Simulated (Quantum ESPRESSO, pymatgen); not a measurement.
# Which functional reproduces the cell of LiTaO3?

A determination of LiTaO3 (doi:10.1107/S010876819600777X, 1997; from the Crystallography Open Database) has the symmetry R3c by its coordinates and, in the standard setting, a = 5.1540 Å, c = 13.7830 Å, at 293 K. Of 1 other database entry left by a screen for date, conditions and known doubts (one for each paper, copies merged, outliers from papers on other subjects dropped), 1 agrees within 0.3 % on the edges; its volume differs by less than 0.1 %. The calculations give a static lattice, without the thermal and zero-point expansion that the measured cell holds, so a cell somewhat smaller than measured can be the better one. The base settings aren't converged: a higher cutoff moves the PBE volume by +0.5 %. How near does each level of theory come, and at what cost?

Method: plane-wave DFT, scalar-relativistic, without spin-orbit coupling; levels PBE, PBEsol, LDA, vdW-DF-cx, rev-vdW-DF2 and PBE-D3(BJ), program as each step says, in Quantum ESPRESSO 7.5.

### 1. The starting structure

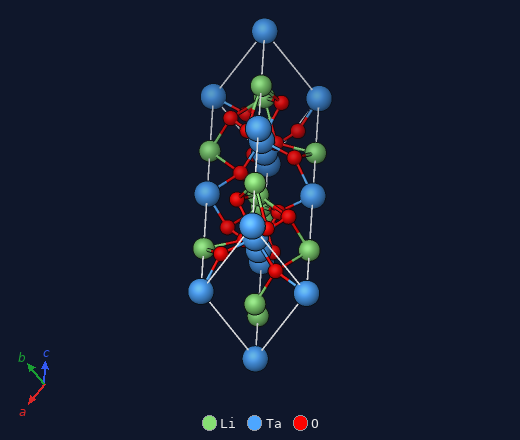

The cell as given, from a free direction (lithium green, tantalum blue, oxygen red). This picture shows the conventional cell, with its axes. Bonds to atoms that aren't drawn are left out. Some periodic images of atoms are drawn too.

### 2. PBE, the base run (Quantum ESPRESSO, GBRV 1.5 ultrasoft)

PBE is the base level; it sets the cell against which the other runs are read. The cutoff is 544 eV.

pw.in

```
&control
  calculation = 'vc-relax'
  pseudo_dir = './'
  outdir = './tmp'
  disk_io = 'none'
  tstress = .true.
  tprnfor = .true.
  forc_conv_thr = 3.89e-04
  etot_conv_thr = 1.0e-4
  nstep = 60
/
&system
  ibrav = 0
  nat = 10
  ntyp = 3
  ecutwfc = 40
  ecutrho = 240
  occupations = 'smearing'
  smearing = 'fd'
  degauss = 0.00367
/
&electrons
  conv_thr = 5.0e-08
  mixing_beta = 0.4
  electron_maxstep = 120
/
&ions
/
&cell
  press_conv_thr = 0.15
/
ATOMIC_SPECIES
  Li 6.940 li_pbe_v1.4.uspp.F.UPF
  Ta 180.948 ta_pbe_v1.uspp.F.UPF
  O 15.999 o_pbe_v1.2.uspp.F.UPF
CELL_PARAMETERS angstrom
  2.57700000 1.48783164 4.59433333
  -2.57700000 1.48783164 4.59433333
  0.00000000 -2.97566329 4.59433333
ATOMIC_POSITIONS crystal
  Li 0.28080000 0.28080000 0.28080000
  Li 0.78080000 0.78080000 0.78080000
  Ta 0.00090000 0.00090000 0.00090000
  Ta 0.50090000 0.50090000 0.50090000
  O 0.11927000 0.36370000 0.72643000
  O 0.72643000 0.11927000 0.36370000
  O 0.36370000 0.72643000 0.11927000
  O 0.22643000 0.86370000 0.61927000
  O 0.86370000 0.61927000 0.22643000
  O 0.61927000 0.22643000 0.86370000
K_POINTS automatic
  6 6 6 0 0 0
```

Run with:

```
$ OMP_NUM_THREADS=1 mpirun -n 4 pw.x -nk 4 -in pw.in > pw.x.log
```

Output:

```text
Program PWSCF v.7.5 starts

     This program is part of the open-source Quantum ESPRESSO suite
     for quantum simulation of materials; please cite
         "P. Giannozzi et al., J. Phys.:Condens. Matter 21 395502 (2009);
         "P. Giannozzi et al., J. Phys.:Condens. Matter 29 465901 (2017);
         "P. Giannozzi et al., J. Chem. Phys. 152 154105 (2020);
          URL
     in publications or presentations arising from this work. More details at

     Parallel version (MPI & OpenMP), running on       4 processor cores
     Number of MPI processes:                 4
     Threads/MPI process:                     1

     MPI processes distributed on     1 nodes
     9869 MiB available memory on the printing compute node when the environment starts

     Current dimensions of program PWSCF are:
     Max number of different atomic species (ntypx) = 10
     Max number of k-points (npk) =  40000
     Max angular momentum in pseudopotentials (lmaxx) =  4
     Message from routine setup:
     using ibrav=0 with symmetry is DISCOURAGED, use correct ibrav instead

     K-points division:     npool     =       4
     Subspace diagonalization in iterative solution of the eigenvalue problem:
     a serial algorithm will be used

     G-vector sticks info
     --------------------
     sticks:   dense  smooth     PW     G-vecs:    dense   smooth      PW
     Sum        1697    1127    343                44809    24377    4081

     Using Slab Decomposition

     bravais-lattice index     =            0
     lattice parameter (alat)  =      10.3440  a.u.
     unit-cell volume          =     713.2447 (a.u.)^3
     number of atoms/cell      =           10
     number of atomic types    =            3
     number of electrons       =        68.00
     number of Kohn-Sham states=           41
     kinetic-energy cutoff     =      40.0000  Ry
     charge density cutoff     =     240.0000  Ry
     scf convergence threshold =      5.0E-08
     mixing beta               =       0.4000
     number of iterations used =            8  plain     mixing
     energy convergence thresh.=      1.0E-04
     force convergence thresh. =      3.9E-04
     press convergence thresh. =      1.5E-01
     Exchange-correlation= SLA  PW   PBE  PBE
                           (   1   4   3   4   0   0   0)
     nstep                     =           60

     celldm(1)=  10.343980  celldm(2)=   0.000000  celldm(3)=   0.000000
     celldm(4)=   0.000000  celldm(5)=   0.000000  celldm(6)=   0.000000

     crystal axes: (cart. coord. in units of alat)
               a(1) = (   0.470788   0.271810   0.839332 )
               a(2) = (  -0.470788   0.271810   0.839332 )
               a(3) = (   0.000000  -0.543619   0.839332 )

     reciprocal axes: (cart. coord. in units 2 pi/alat)
               b(1) = (  1.062049  0.613174  0.397141 )
               b(2) = ( -1.062049  0.613174  0.397141 )
               b(3) = (  0.000000 -1.226348  0.397141 )

     PseudoPot. # 1 for Li read from file:
     ./li_pbe_v1.4.uspp.F.UPF
     Pseudo is Ultrasoft, Zval =  3.0
     Generated by new atomic code, or converted to UPF format
     Using radial grid of  751 points,  5 beta functions with:
                l(1) =   0
                l(2) =   0
                l(3) =   0
                l(4) =   1
                l(5) =   1
     Q(r) pseudized with 10 coefficients,  rinner =    1.150   1.150   1.150

     PseudoPot. # 2 for Ta read from file:
     ./ta_pbe_v1.uspp.F.UPF
     Pseudo is Ultrasoft + core correction, Zval = 13.0
     Generated by new atomic code, or converted to UPF format
     Using radial grid of  921 points,  7 beta functions with:
                l(1) =   0
                l(2) =   0
                l(3) =   1
                l(4) =   1
                l(5) =   2
[...]
Q(r) pseudized with  6 coefficients,  rinner =    1.300   1.300   1.300
                                                       1.300   1.300   1.300
                                                       1.300

     PseudoPot. # 3 for O  read from file:
     ./o_pbe_v1.2.uspp.F.UPF
     Pseudo is Ultrasoft + core correction, Zval =  6.0
     Generated by new atomic code, or converted to UPF format
     Using radial grid of  737 points,  5 beta functions with:
[...]
Q(r) pseudized with  8 coefficients,  rinner =    0.900   0.900   0.900
                                                       0.900   0.900

     atomic species   valence    mass     pseudopotential
     Li                3.00     6.94000     Li( 1.00)
     Ta               13.00   180.94800     Ta( 1.00)
     O                 6.00    15.99900     O ( 1.00)

      6 Sym. Ops. (no inversion) found ( 3 have fractional translation)

   Cartesian axes

     site n.     atom                  positions (alat units)
         1        Li     tau(   1) = (  -0.0000000  -0.0000000   0.7070531  )
         2        Li     tau(   2) = (   0.0000000  -0.0000000   1.9660509  )
         3        Ta     tau(   3) = (   0.0000000  -0.0000000   0.0022662  )
         4        Ta     tau(   4) = (   0.0000000  -0.0000000   1.2612639  )
         5        O      tau(   5) = (  -0.1150748  -0.2636255   1.0150879  )
[...]
Q(r) pseudized with  6 coefficients,  rinner =    1.300   1.300   1.300
                                                       1.300   1.300   1.300
                                                       1.300

     PseudoPot. # 3 for O  read from file:
     ./o_pbe_v1.2.uspp.F.UPF
     Pseudo is Ultrasoft + core correction, Zval =  6.0
     Generated by new atomic code, or converted to UPF format
     Using radial grid of  737 points,  5 beta functions with:
                l(1) =   0
                l(2) =   0
                l(3) =   1
                l(4) =   1
                l(5) =   2
     Q(r) pseudized with  8 coefficients,  rinner =    0.900   0.900   0.900
                                                       0.900   0.900

     atomic species   valence    mass     pseudopotential
     Li                3.00     6.94000     Li( 1.00)
     Ta               13.00   180.94800     Ta( 1.00)
     O                 6.00    15.99900     O ( 1.00)

      6 Sym. Ops. (no inversion) found ( 3 have fractional translation)

   Cartesian axes

     site n.     atom                  positions (alat units)
         1        Li     tau(   1) = (  -0.0000000  -0.0000000   0.7165437  )
         2        Li     tau(   2) = (   0.0000000  -0.0000000   1.9865033  )
         3        Ta     tau(   3) = (   0.0000000  -0.0000000  -0.0006483  )
         4        Ta     tau(   4) = (  -0.0000000  -0.0000000   1.2693114  )
         5        O      tau(   5) = (  -0.1169060  -0.2654674   1.0237927  )
         6        O      tau(   6) = (   0.2883545   0.0314901   1.0237927  )
         7        O      tau(   7) = (  -0.1714485   0.2339772   1.0237927  )
         8        O      tau(   8) = (  -0.3020393  -0.0393911   1.4471126  )
         9        O      tau(   9) = (   0.1169060   0.2812692   1.4471126  )
        10        O      tau(  10) = (   0.1851333  -0.2418782   1.4471126  )

     number of k points=    32  Fermi-Dirac smearing, width (Ry)=  0.0037
     [... k-point list left out ...]

     Dense  grid:    45625 G-vectors     FFT dimensions: (  54,  54,  54)

     Smooth grid:    24821 G-vectors     FFT dimensions: (  48,  48,  48)

     Estimated max dynamical RAM per process >     138.02 MB

     Estimated total dynamical RAM >     518.67 MB

     Check: negative core charge=   -0.000003

     Initial potential from superposition of free atoms

     starting charge      67.0963, renormalised to      68.0000

[...]
Starting wfcs are   60 randomized atomic wfcs

[...]
per-process dynamical memory:    78.2 Mb

     Self-consistent Calculation

[...]
total energy              =    -507.61965405 Ry
[...]
iteration #  8     ecut=    40.00 Ry     beta= 0.40
     Davidson diagonalization with overlap
     ethr =  9.45E-08,  avg # of iterations =  2.0

[...]
total cpu time spent up to now is      584.9 secs

     total energy              =    -507.61966650 Ry
     estimated scf accuracy    <       0.00000362 Ry

     iteration #  9     ecut=    40.00 Ry     beta= 0.40
     Davidson diagonalization with overlap
     ethr =  5.33E-09,  avg # of iterations =  4.0

[...]
total cpu time spent up to now is      590.1 secs

     total energy              =    -507.61966760 Ry
     estimated scf accuracy    <       0.00000044 Ry

     iteration # 10     ecut=    40.00 Ry     beta= 0.40
     Davidson diagonalization with overlap
     ethr =  6.44E-10,  avg # of iterations =  2.7

     negative rho (up, down):  1.985E-01 0.000E+00

     total cpu time spent up to now is      595.1 secs

     total energy              =    -507.61966774 Ry
     estimated scf accuracy    <          5.6E-09 Ry

     iteration # 11     ecut=    40.00 Ry     beta= 0.40
     Davidson diagonalization with overlap
     ethr =  8.26E-12,  avg # of iterations =  4.6

     negative rho (up, down):  1.985E-01 0.000E+00

     total cpu time spent up to now is      601.2 secs

     total energy              =    -507.61966775 Ry
     estimated scf accuracy    <          1.9E-09 Ry

     iteration # 12     ecut=    40.00 Ry     beta= 0.40
     Davidson diagonalization with overlap
     ethr =  2.73E-12,  avg # of iterations =  2.0

     negative rho (up, down):  1.985E-01 0.000E+00

     total cpu time spent up to now is      605.8 secs

     End of self-consistent calculation
     [... eigenvalues left out ...]
     the Fermi energy is     9.6793 ev

!    total energy              =    -507.61966775 Ry
     estimated scf accuracy    <          3.2E-11 Ry
     smearing contrib. (-TS)   =      -0.00000000 Ry
     internal energy E=F+TS    =    -507.61966775 Ry

     The total energy is F=E-TS. E is the sum of the following terms:
     one-electron contribution =    -150.18345183 Ry
     hartree contribution      =     105.51818883 Ry
     xc contribution           =    -135.38749027 Ry
     ewald contribution        =    -327.56691448 Ry

     convergence has been achieved in  12 iterations

     negative rho (up, down):  1.985E-01 0.000E+00

     Forces acting on atoms (cartesian axes, Ry/au):

[...]
atom    6 type  3   force =    -0.00003573    0.00009897   -0.00000698
     atom    7 type  3   force =    -0.00006785   -0.00008043   -0.00000698
     atom    8 type  3   force =     0.00006785   -0.00008043   -0.00000698
     atom    9 type  3   force =    -0.00010358   -0.00001855   -0.00000698
     atom   10 type  3   force =     0.00003573    0.00009897   -0.00000698

     Total force =     0.000260     Total SCF correction =     0.000012

     Computing stress (Cartesian axis) and pressure

     negative rho (up, down):  1.985E-01 0.000E+00
          total   stress  (Ry/bohr**3)                   (kbar)     P=        0.65
   0.00000397  -0.00000000  -0.00000000            0.58       -0.00       -0.00
  -0.00000000   0.00000397   0.00000000           -0.00        0.58        0.00
  -0.00000000   0.00000000   0.00000531           -0.00        0.00        0.78

     Message from routine punch:
     Nothing written, as per user request (disk_io='none')

     [... timings left out ...]
=------------------------------------------------------------------------------=
   JOB DONE.
=------------------------------------------------------------------------------=
```

Wall time 10 min (4 MPI ranks of Arm Neoverse N1, shared host); peak memory 0.72 GiB.

The steps of the relaxation:

```csv
step,energy less that of the first step (eV),largest force (eV/Å),volume (Å³)
1,0.0000,0.3034,105.69
2,-0.0374,0.1432,108.64
3,-0.0428,0.0612,107.93
4,-0.0434,0.0591,107.87
5,-0.0438,0.0505,107.87
6,-0.0442,0.0333,107.88
7,-0.0444,0.0152,107.91
8,-0.0444,0.0136,107.91
9,-0.0445,0.0120,107.90
10,-0.0445,0.0101,107.87
11,-0.0445,0.0144,107.85
12,-0.0446,0.0144,107.83
13,-0.0446,0.0087,107.81
14,-0.0446,0.0036,107.82
15,-0.0446,0.0022,107.84
16,-0.0548,0.0027,107.84
```

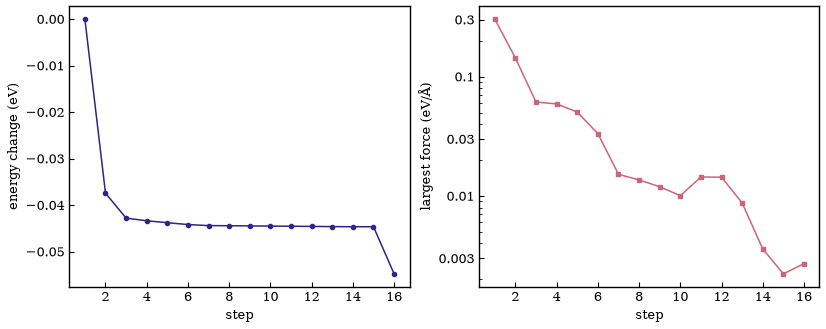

Energy and largest force along the relaxation.

```csv
"conventional cell, symmetrised",before,after,change
a (Å),5.154,5.184,+0.6 %
b (Å),5.154,5.184,+0.6 %
c (Å),13.783,13.903,+0.9 %
volume (Å³/atom),10.57,10.78,+2.0 %
```

The atoms that moved most (Å, as changes of fractional coordinates times the final cell):

```csv
atom,dx,dy,dz,length
Li1,0.000,0.000,0.018,0.018
Li2,0.000,0.000,0.018,0.018
Ta4,0.000,0.000,-0.016,0.016
Ta3,0.000,0.000,-0.016,0.016
O9,0.006,-0.002,-0.001,0.007
O5,-0.006,-0.002,-0.001,0.007
O10,-0.005,-0.005,-0.001,0.007
O6,0.005,-0.005,-0.001,0.007
```

Final coordinates:

```
CELL_PARAMETERS angstrom
2.59178 1.49636 4.63434
-2.59178 1.49636 4.63434
0.00000 -2.99273 4.63434
ATOMIC_POSITIONS crystal
Li 0.28211 0.28211 0.28211
Li 0.78211 0.78211 0.78211
Ta 0.99974 0.99974 0.99974
Ta 0.49974 0.49974 0.49974
O 0.11778 0.36468 0.72678
O 0.72678 0.11778 0.36468
O 0.36468 0.72678 0.11778
O 0.22678 0.86468 0.61778
O 0.86468 0.61778 0.22678
O 0.61778 0.22678 0.86468
```

Quantum ESPRESSO ends a cell relaxation with one calculation on a basis chosen anew, whose energy isn't comparable with those of the walk. The program keeps the symmetry of the start, so no distortion to lower symmetry was tested.

Conventional cell: a = 5.1836 Å (+0.57 %), c = 13.9030 Å (+0.87 %); volume 10.784 Å³ an atom.

PBE: volume error +2.0 %.

### 3. PBEsol

PBEsol weakens the gradient correction of PBE to suit densely packed solids, so it should fall between LDA and PBE.

Changes to pw.in since step 2:

```diff
@@ -32,5 +32,5 @@
 ATOMIC_SPECIES
-  Li 6.940 li_pbe_v1.4.uspp.F.UPF
-  Ta 180.948 ta_pbe_v1.uspp.F.UPF
-  O 15.999 o_pbe_v1.2.uspp.F.UPF
+  Li 6.940 li_pbesol_v1.4.uspp.F.UPF
+  Ta 180.948 ta_pbesol_v1.uspp.F.UPF
+  O 15.999 o_pbesol_v1.2.uspp.F.UPF
 CELL_PARAMETERS angstrom
```

Output:

```text
[banner, memory and clock lines left out]
Program PWSCF v.7.5 starts

          URL

     Message from routine setup:
     using ibrav=0 with symmetry is DISCOURAGED, use correct ibrav instead

     G-vector sticks info

     bravais-lattice index     =            0
     lattice parameter (alat)  =      10.3440  a.u.
     unit-cell volume          =     713.2447 (a.u.)^3
     number of atoms/cell      =           10
[...]
Computing stress (Cartesian axis) and pressure

     negative rho (up, down):  1.978E-01 0.000E+00
          total   stress  (Ry/bohr**3)                   (kbar)     P=       -0.24
[...]
-0.00000000  -0.00000225  -0.00000000           -0.00       -0.33       -0.00
   0.00000000  -0.00000000  -0.00000041            0.00       -0.00       -0.06

     Message from routine punch:
     Nothing written, as per user request (disk_io='none')

     [... timings left out ...]
[key lines of the parts left out:]
!    total energy              =    -506.75619801 Ry
the Fermi energy is    10.0027 ev
convergence has been achieved in  12 iterations
```

Elapsed: 12 min, on 4 MPI ranks; peak memory 0.72 GiB; 47 min of CPU time.

Conventional cell: a = 5.1342 Å (-0.38 %), c = 13.7602 Å (-0.17 %); volume 10.471 Å³ an atom.

PBEsol: volume error -0.9 %, against +2.0 % for PBE; the edges move by 1.03 % at most.

### 4. LDA

LDA binds too strongly as a rule, so it should give a small cell.

Changes to pw.in since step 3:

```diff
@@ -32,5 +32,5 @@
 ATOMIC_SPECIES
-  Li 6.940 li_pbesol_v1.4.uspp.F.UPF
-  Ta 180.948 ta_pbesol_v1.uspp.F.UPF
-  O 15.999 o_pbesol_v1.2.uspp.F.UPF
+  Li 6.940 li_lda_v1.4.uspp.F.UPF
+  Ta 180.948 ta_lda_v1.uspp.F.UPF
+  O 15.999 o_lda_v1.2.uspp.F.UPF
 CELL_PARAMETERS angstrom
```

Output:

```text
[banner, memory and clock lines left out]
Program PWSCF v.7.5 starts

          URL

     Message from routine setup:
     using ibrav=0 with symmetry is DISCOURAGED, use correct ibrav instead

     G-vector sticks info

     bravais-lattice index     =            0
     lattice parameter (alat)  =      10.3440  a.u.
     unit-cell volume          =     713.2447 (a.u.)^3
     number of atoms/cell      =           10
[...]
Computing stress (Cartesian axis) and pressure

     negative rho (up, down):  1.953E-01 0.000E+00
          total   stress  (Ry/bohr**3)                   (kbar)     P=       -0.87
[...]
-0.00000000  -0.00000658  -0.00000000           -0.00       -0.97       -0.00
   0.00000000  -0.00000000  -0.00000464            0.00       -0.00       -0.68

     Message from routine punch:
     Nothing written, as per user request (disk_io='none')

     [... timings left out ...]
[key lines of the parts left out:]
!    total energy              =    -507.32203497 Ry
the Fermi energy is    10.3518 ev
convergence has been achieved in  12 iterations
```

It took 13 min on 4 MPI ranks; peak memory 0.71 GiB; 50 min of CPU time.

Conventional cell: a = 5.0725 Å (-1.58 %), c = 13.6558 Å (-0.92 %); volume 10.143 Å³ an atom.

LDA: volume error -4.0 %, against +2.0 % for PBE; the edges move by 2.14 % at most.

[end of part 1 of 2]

[Logs are printed without paths, hosts, clocks, repeated set-up lines and the standing remarks that a program may print on its own settings, such as how far it seeks lower states.]

[Hosts, paths, dates, database ids (printed as entryN), source tags and the programs' standing remarks are cut or masked in the printed files.]

[Quantum ESPRESSO's closing line is left out.]
